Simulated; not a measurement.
## Single-point calculation, with input and output: SiC

SiC (P6₃mc, 12 atoms in the cell), computed with DFT, PBE, dispersion d3bj, plane waves, PAW, no spin polarisation.

The structure derives from an entry of the Crystallography Open Database. Figures and captions count atoms from 1; the log counts them from 0 in places.

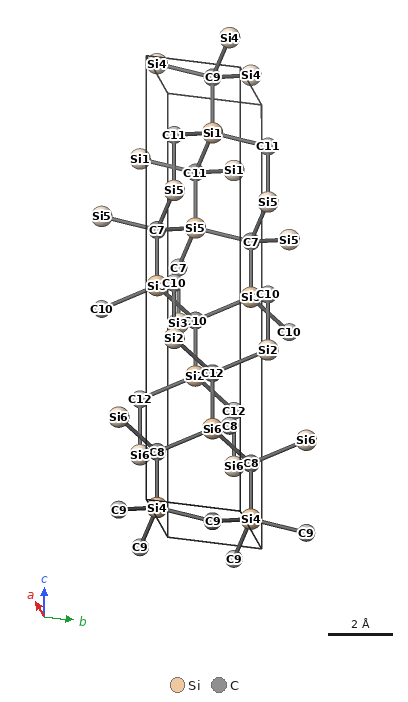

The input geometry (ball-and-stick view of the cell of the calculation, set on other vectors, seen at an oblique angle; neighbours outside the cell are drawn fainter; atoms are numbered from 1 in the order of the input).

**Results in brief**

```csv
quantity,value
outcome,converged
space group (tolerance 0.01 Å),P6₃mc (186)
electrons treated,48
free energy,−5326.5295 eV
Fermi energy,10.358 eV
gap on the k-point mesh,2.03 eV
pressure,−4.51 GPa
largest force (length of the vector),0.002 eV/Å
hardware,"2 threads of AMD EPYC (Zen 3), 189 GiB of memory available, shared host"
wall time,28 s (CPU time 55 s)
peak memory,0.58 GiB
```

Settings chosen away from the usual ones: hamiltonian.dispersion set to d3bj. The program warns: near-symmetries of the structure were not used.

**The input**
```yaml
crystal:
  lattice:
    - [1.5474176124, -2.6802318468, 0.0]
    - [1.5474176124, 2.6802318468, 0.0]
    - [0.0, 0.0, 15.1864630242]
  atoms:
    - { symbol: Si, position: [0.1666625987, 0.8333374013, 0.8577086564] }
    - { symbol: Si, position: [0.8333374013, 0.1666625987, 0.3577086564] }
    - { symbol: Si, position: [0.5000001078, 0.4999998922, 0.5244818336] }
    - { symbol: Si, position: [0.4999998922, 0.5000001078, 0.0244818336] }
    - { symbol: Si, position: [0.8333309377, 0.1666690623, 0.6912147307] }
    - { symbol: Si, position: [0.1666690623, 0.8333309377, 0.1912147307] }
    - { symbol: C, position: [0.5000013133, 0.4999986867, 0.6498371866] }
    - { symbol: C, position: [0.4999986867, 0.5000013133, 0.1498371866] }
    - { symbol: C, position: [0.1666670428, 0.8333329572, 0.9826927785] }
    - { symbol: C, position: [0.8333329572, 0.1666670428, 0.4826927785] }
    - { symbol: C, position: [0.8333306207, 0.1666693793, 0.8162048142] }
    - { symbol: C, position: [0.1666693793, 0.8333306207, 0.3162048142] }
basis:
  ecutwfc: 420
kpoints:
  mp_grid: { grid: [12, 12, 2] }
hamiltonian:
  xc: pbe
  dispersion: d3bj
scf:
  occupations: { method: gaussian, width: 0.02 }
output:
  forces: true
  eigenvalues: true
  stress: true
```

Command:
```bash
dft run input.yaml --threads 2 --pin off --max-ram 5120MiB --backend cpu --events-out ev --progress --plain --runs-dir out
```

**Log**
```
Warning: 8 symmetry operations that the atoms keep within the bar at which the run's group was sought (crystal.symmetry.tolerance 1.0e-5, or twice it) were not taken beside the 4 unitary ones that the detection took (of a slab, those that keep its plane). If the more symmetric cell is meant, write the vectors of crystal.lattice to more decimals, or, with the positions in fractional coordinates, give it by lengths and angles (which lays the cell in the standard orientation, to which the deck's other Cartesian keys then refer), with the lengths that are meant to be equal typed equal, the angles likewise, and each angle that the symmetry fixes typed at its exact value (of a frozen-density pass: in the run whose state it reads). The detection then takes those 8 too, where the atoms keep them as a group. The lattice (crystal.lattice as typed, or as saved on a frozen-density pass laid at its state's geometry) misses each of them by more than the tolerance, the farthest off changing a squared length by the fraction 1.7e-5. The run does not impose them: its cell is that one, or, where this deck is also told that its lattice was moved onto its group, that cell laid onto the operations that were taken. If the cell is strained on purpose, what lies past the tolerance is rightly left out.
Engine: dft, x86_64-unknown-linux-gnu
Pseudopotentials: kind: paw
Pseudopotential: Si, paw, valence charge 4, recommended cutoff 420 eV (normal), Si.paw
Pseudopotential: C, paw, valence charge 4, recommended cutoff 420 eV (normal), C.paw
Functional definition: PBE
  parameter kappa = 0.804
  parameter beta = 0.06672455060314922
  exchange = pbe_x(kappa = kappa, mu = beta*pi^2/3)
  correlation = pbe_c(beta = beta)
Crystal: 12 atoms, lattice volume = 125.970 Å³
Basis set: ecut = 420 eV, 2451 PW (Γ), exchange–correlation on 48×48×216 points (8 copies of the dense FFT grid, shifted against one another)
Bands: 36, of which v1, the nominal top of the filled ones, is band 24 counted from 1 (23 counted from 0)
Symmetry: 4 space group operations
k-points: 86 of 288
Non-local potential: Si, projectors of the file, l = 0: 2, l = 1: 2, l = 2: 2
Non-local potential: C, projectors of the file, l = 0: 2, l = 1: 2, l = 2: 1
PAW form: soft (Blöchl's): semilocal exchange-correlation on the pseudo side does not see the compensation charge
PAW one-centre angular grid: Si, 110 points (default); XC on 64 Gauss nodes
PAW one-centre angular grid: C, 110 points (default); XC on 64 Gauss nodes
Initial density: superposition of atomic densities (neutral atoms: chi_scale 0, normalization atom), corrected by the library's trained network
Initial wavefunctions: pseudopotential atomic-orbital guess
Functional: x = pbe(κ = 0.804, μ = 0.2195149727645171), c = pbe(β = 0.06672455060314922)
SCF iter   1: F=—  HF=-5326.529528 eV  |F-HF|=—  |Δ(HF+E_count)|=         —  Δρ=2.74e-3  dr2=1.01e-2  ethr=1.77e-3  ⟨swp⟩=6.8  Hψ=16023  notcnv=0  defer=43
preconditioner: auto → none  [insulator: Δε(μ)=2.002 eV  Ē_g=11.835 eV  σ=0.020 eV  W_gap=1.00  n_scr=10 (ndim 8)  ℏωp=22.9 eV  f_vac=0.000  D(μ)=0.00/eV (n_scr^D=0)  ε∞_Penn≈4.8]
SCF iter   2: F=—  HF=-5326.528987 eV  |F-HF|=—  |Δ(HF+E_count)|=   5.41e-4  Δρ=7.27e-4  dr2=3.15e-4  ethr=2.11e-5  ⟨swp⟩=2.2  Hψ=6009  notcnv=0  defer=598
SCF iter   3: F=—  HF=-5326.529300 eV  |F-HF|=—  |Δ(HF+E_count)|=   3.13e-4  Δρ=2.90e-4  dr2=4.37e-5  ethr=6.57e-7  ⟨swp⟩=2.5  Hψ=4695  notcnv=0  defer=343
automatic band count: iteration 3 solves 33 bands in place of 36: the levels show a gap, and the empty bands left out lie too high to hold charge; the band table lists the bands solved (type scf.n_extra_bands for more)
SCF iter   4: F=—  HF=-5326.529466 eV  |F-HF|=—  |Δ(HF+E_count)|=   1.67e-4  Δρ=4.24e-5  dr2=5.70e-6  ethr=9.11e-8  ⟨swp⟩=2.0  Hψ=4533  notcnv=0  defer=343
SCF iter   5: F=—  HF=-5326.529466 eV  |F-HF|=—  |Δ(HF+E_count)|=   2.60e-8  Δρ=1.38e-5  dr2=1.62e-7  ethr=1.19e-8  ⟨swp⟩=2.1  Hψ=3984  notcnv=0  defer=343
SCF iter   6: F=-5326.529467 eV  HF=-5326.529467 eV  |F-HF|=5.47e-9  |Δ(HF+E_count)|=   2.65e-7  Δρ=2.87e-6  dr2=7.35e-9  ethr=2.08e-10  ⟨swp⟩=9.8  Hψ=13211  notcnv=0
SCF 1 converged in 6 iterations: F = -5326.529467 eV  dr2 = 7.35e-9
  greatest PAW one-centre occupation: 0.644 electrons in one spin orbital (limit 2), on the C atom at site 7 (counted from 0), in its partial waves of l = 0
SCF converged after 6 iterations
Free energy (F): -5326.529467 eV
Harris-Foulkes:  -5326.529467 eV  (|F-HF|=5.47e-9)
Internal energy: -5326.529467 eV  (E = F + TS)
E sigma→0 (E₀):  -5326.529467 eV
Fermi energy:    10.357989 eV
--- Per-component energies (eV) ---
  E_band       = 165.191679
  E_kinetic    = 809.626713
  E_local      = -633.331693  (includes V_loc(G=0)·N_el)
  E_nonlocal   = 309.957125
  E_hartree    = 194.015190
  E_xc         = -631.508164
  E_vxc        = -654.256942  (∫ρ·V_xc dr)
  E_paw        = -3672.110852  (= ΣΔE_a)
  E_vpaw       = -54.834148  (= ΣTr[D̂ρ^β])
  E_aug_tail   = 0.000071  (compensation charges beyond the density's cutoff)
  E_ewald      = -1699.617968
  E_disp       = -3.559888  (pairwise vdW)
  E_smearing   = -0.000000  (= −TS)
  E_closure    = 0.000000  (closes the sum)
  Σ components = -5326.529467   (vs F -5326.529467, Δ=0.00e0)
--- Forces (eV/Å), atoms counted from 1 ---
  atom   1  Si     0.00000000    -0.00011566    -0.00192788
  atom   2  Si     0.00000000     0.00011566    -0.00192788
  atom   3  Si     0.00000000    -0.00003619     0.00150472
  atom   4  Si     0.00000000     0.00003619     0.00150472
  atom   5  Si     0.00000000    -0.00026143     0.00110816
  atom   6  Si     0.00000000     0.00026143     0.00110816
  atom   7  C      0.00000000     0.00024596    -0.00136232
  atom   8  C      0.00000000    -0.00024596    -0.00136232
  atom   9  C      0.00000000     0.00003735    -0.00088163
  atom  10  C      0.00000000    -0.00003735    -0.00088163
  atom  11  C      0.00000000     0.00004054     0.00156909
  atom  12  C      0.00000000    -0.00004054     0.00156909
  max |Σ_I F_I| component: 2.03e-5 eV/Å
--- Stress (GPa, compression-positive) ---
       -4.509496       0.000000       0.000000
        0.000000      -4.512719       0.000000
        0.000000       0.000000      -4.512533
  P = ⅓ Tr σ = -4.5116 GPa (-45.116 kbar)
--- Band table (eV; the first three rows and the last of 86) ---
  k-point 0: bands = ["-5.9995", "-5.4841", "-5.4488", "-3.9741", "-3.9452", "-2.4872", "0.8373", "3.1453", "3.1837", "6.9250", "6.9521", "8.2021", "8.2022", "8.3883", "8.3884", "8.4953", "8.4954", "8.9619", "8.9620", "9.0419", "9.0420", "9.3071", "9.3426", "9.3427", "14.3905", "14.5623", "14.9644", "15.4620", "15.4732", "15.8742", "16.1822", "16.1823", "16.4126"]
  k-point 1: bands = ["-5.8654", "-5.8654", "-4.8180", "-4.8180", "-3.0175", "-3.0175", "1.5849", "1.5849", "5.0299", "5.0299", "8.2608", "8.2608", "8.2609", "8.2609", "8.5782", "8.5782", "8.7080", "8.7080", "8.7081", "8.7081", "9.2473", "9.2473", "9.2474", "9.2474", "14.4577", "14.4577", "15.1976", "15.1976", "15.8288", "15.8288", "16.2762", "16.2762", "16.2763"]
  k-point 2: bands = ["-5.8803", "-5.3666", "-5.3309", "-3.8625", "-3.8334", "-2.3867", "0.9459", "3.2218", "3.2606", "6.8721", "6.9081", "7.5234", "7.7923", "7.8930", "7.9677", "8.2076", "8.2885", "8.5173", "8.5990", "8.8685", "8.8955", "8.9312", "9.2301", "9.2942", "14.7134", "14.9064", "15.1554", "15.6208", "15.6831", "15.8634", "16.0042", "16.1730", "16.4464"]
  k-point 85: bands = ["-2.5272", "-2.5272", "-2.0174", "-2.0174", "-1.2753", "-1.2753", "1.0013", "1.0013", "1.9083", "1.9083", "2.3077", "2.3077", "5.1878", "5.1878", "5.9051", "5.9051", "6.2447", "6.2447", "7.0096", "7.0096", "7.6386", "7.6386", "8.0435", "8.0435", "11.4123", "11.4123", "12.7559", "12.7559", "14.0964", "14.0964", "14.7968", "14.7968", "16.0633"]
```

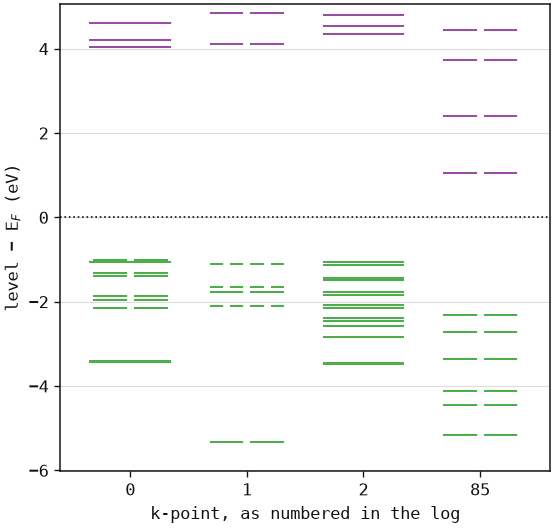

Kohn–Sham levels near the Fermi level (dotted) at the few k-points that the log prints; levels within 0.02 eV of each other stand side by side. Among these points the highest filled and lowest empty levels are 2.07 eV apart; the gap on the full mesh, 2.03 eV, has an edge at a point that isn't printed.
